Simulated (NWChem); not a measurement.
**M06-2X/6-311G(d,p) run of C4H4O (furan)**

What is the vertical ionisation energy of C4H4O (furan) at M06-2X/6-311G**? 

The results are computed with NWChem 7.3.0.

**Measured values to compare with.**

From NIST CCCBDB, for the gas: dipole moment 0.66 D.

How close the calculation comes is told below.

## Step 1: The system as given

C4H4O has 9 atoms, charge 0, and is taken as a singlet. As SMILES, `c1ccoc1`. Geometry: relaxed at PBE0-D4/def2-TZVP.

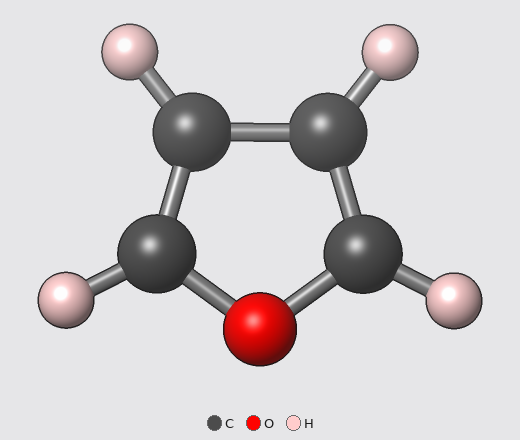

Viewed from a chosen angle; carbon dark grey, oxygen red, hydrogen pink.

## Step 2: A single-point energy at M06-2X/6-311G(d,p)

Input file c4h4o.nw:

```
start c4h4o
title "C4H4O energy"
memory stack 880 mb heap 220 mb global 1100 mb
geometry noautosym nocenter noautoz
   C      0.281100     0.977400    -0.084000
   C      0.817600    -0.248800    -0.579600
   C     -0.000500    -1.224800    -0.122600
   O     -1.001000    -0.697400     0.616400
   C     -0.817300     0.641100     0.630900
   H      0.663600     1.973100    -0.240900
   H      1.694300    -0.382300    -1.192800
   H     -0.006600    -2.296600    -0.230700
   H     -1.542600     1.212000     1.186300
end
basis spherical bse
   * library 6-311G**
end
dft
   xc m06-2x
   grid fine
   convergence energy 1e-08
   maxiter 100
   mulliken
   noprint "final vectors analysis"
end
task dft energy
```

On the command line:

```bash
nwchem c4h4o.nw > c4h4o.out
```

The log of the run:

```text
[...]
          Wavefunction type:  closed shell.
          No. of atoms     :     9
          No. of electrons :    36
[...]
          Charge           :     0
          Spin multiplicity:     1
[...]
          AO basis - number of functions:   114
[...]
              XC Information
              --------------
                       M06-2X Method XC Functional
                     Hartree-Fock (Exact) Exchange  0.540
                        M06-2X Exchange Functional  1.000
                      M06-2X Correlation Potential  1.000
[...]
 d= 0,ls=0.0,diis     1   -229.9330282969 -3.92D+02  3.94D-03  5.15D-01     2.6
[...]
 d= 0,ls=0.0,diis    10   -229.9857175919 -4.62D-09  8.61D-07  4.88D-09    22.3
         Total DFT energy =     -229.985717591946
      One electron energy =     -631.030800021254
           Coulomb energy =      270.980076245713
    Exchange-Corr. energy =      -31.726649429096
 Nuclear repulsion energy =      161.791655612691
[...]
      Total Density - Mulliken Population Analysis
     ---------------------------------------------
    Atom       Charge   Shell Charges
 -----------   ------   -------------------------------------------------------
    1 C    6     6.21   1.11  0.89  0.64  0.75  1.50  0.46  0.81  0.05
    2 C    6     6.21   1.11  0.89  0.64  0.75  1.50  0.46  0.81  0.05
    3 C    6     5.94   1.11  0.89  0.62  0.76  1.46  0.40  0.62  0.09
    4 O    8     8.25   1.09  0.91  0.96  1.00  2.06  0.79  1.43  0.02
    5 C    6     5.94   1.11  0.89  0.62  0.76  1.46  0.40  0.62  0.09
    6 H    1     0.87   0.27  0.47  0.09  0.02
    7 H    1     0.87   0.27  0.47  0.09  0.02
    8 H    1     0.86   0.28  0.48  0.08  0.02
    9 H    1     0.86   0.28  0.48  0.08  0.02
[...]
```

Wall time 23 s (1 thread of Intel Xeon 6975P-C (Granite Rapids), shared host); peak memory 0.12 GiB.

## Step 3: The doublet cation, same level

Input file geom.xyz:

```xyz
9
C4H4O energy
C      0.281100     0.977400    -0.084000
C      0.817600    -0.248800    -0.579600
C     -0.000500    -1.224800    -0.122600
O     -1.001000    -0.697400     0.616400
C     -0.817300     0.641100     0.630900
H      0.663600     1.973100    -0.240900
H      1.694300    -0.382300    -1.192800
H     -0.006600    -2.296600    -0.230700
H     -1.542600     1.212000     1.186300
```

Input file geom.nw:

```
START geom
TITLE "C4H4O energy"
memory total 2200 mb
charge 1

GEOMETRY noautosym nocenter noautoz
load format xyz geom.xyz
END

BASIS spherical bse
C library 6-311G**
O library 6-311G**
H library 6-311G**
END

DFT
xc m06-2x
mult 2
grid fine
convergence energy 1e-08
maxiter 100
mulliken
print low
END

TASK dft energy
```

On the command line:

```bash
nwchem geom.nw > geom.out
```

The log of the run:

```text
[...]
 d= 0,ls=0.0,diis     1   -229.5495513870 -3.91D+02  3.49D-03  2.45D-01     3.5
[...]
 d= 0,ls=0.0,diis    12   -229.6532571680 -7.96D-10  6.18D-08  1.29D-10    39.5
[...]
         Total DFT energy =     -229.653257168019
      One electron energy =     -621.530443713573
           Coulomb energy =      261.505901903163
    Exchange-Corr. energy =      -31.420370970299
 Nuclear repulsion energy =      161.791655612691
[...]
      Total Density - Mulliken Population Analysis
     ---------------------------------------------
    Atom       Charge   Shell Charges
 -----------   ------   -------------------------------------------------------
    1 C    6     6.12   1.11  0.89  0.63  0.77  1.50  0.48  0.69  0.05
    2 C    6     6.12   1.11  0.89  0.63  0.77  1.50  0.48  0.69  0.05
    3 C    6     5.76   1.11  0.89  0.60  0.81  1.42  0.39  0.44  0.10
    4 O    8     8.19   1.09  0.91  0.95  1.01  2.07  0.80  1.35  0.02
    5 C    6     5.76   1.11  0.89  0.60  0.81  1.42  0.39  0.44  0.10
    6 H    1     0.77   0.27  0.45  0.04  0.02
    7 H    1     0.77   0.27  0.45  0.04  0.02
    8 H    1     0.75   0.27  0.44  0.02  0.02
    9 H    1     0.75   0.27  0.44  0.02  0.02
[...]
      <S2> =      0.7644 (Exact =     0.7500)
[...]
```

Run time: 40 s. Hardware: 1 thread of Intel Xeon 6975P-C (Granite Rapids), shared host; peak memory 0.12 GiB.

## Step 4: Summary of results

Level: M06-2X/6-311G**.

| quantity | value |
| --- | --- |
| singlet C4H4O: total energy | -229.98572 Eh |
| singlet C4H4O: dipole moment | 0.60 D |
| doublet cation: total energy | -229.65326 Eh |
| doublet cation: ⟨S²⟩ | 0.764 |
| vertical ionisation energy (to the doublet cation) | 9.047 eV |

In words: Removing an electron at fixed nuclei costs 9.05 eV (209 kcal/mol). Mulliken charges (singlet C4H4O) run from -0.25 on O4 to +0.14 on H8; they depend strongly on the basis. At M06-2X/6-311G**: The measured dipole moment is 0.66 D (NIST CCCBDB); the computed value is 0.06 D (9 %) too low. Mulliken charges (doublet cation) run from -0.19 on O4 to +0.25 on H8.
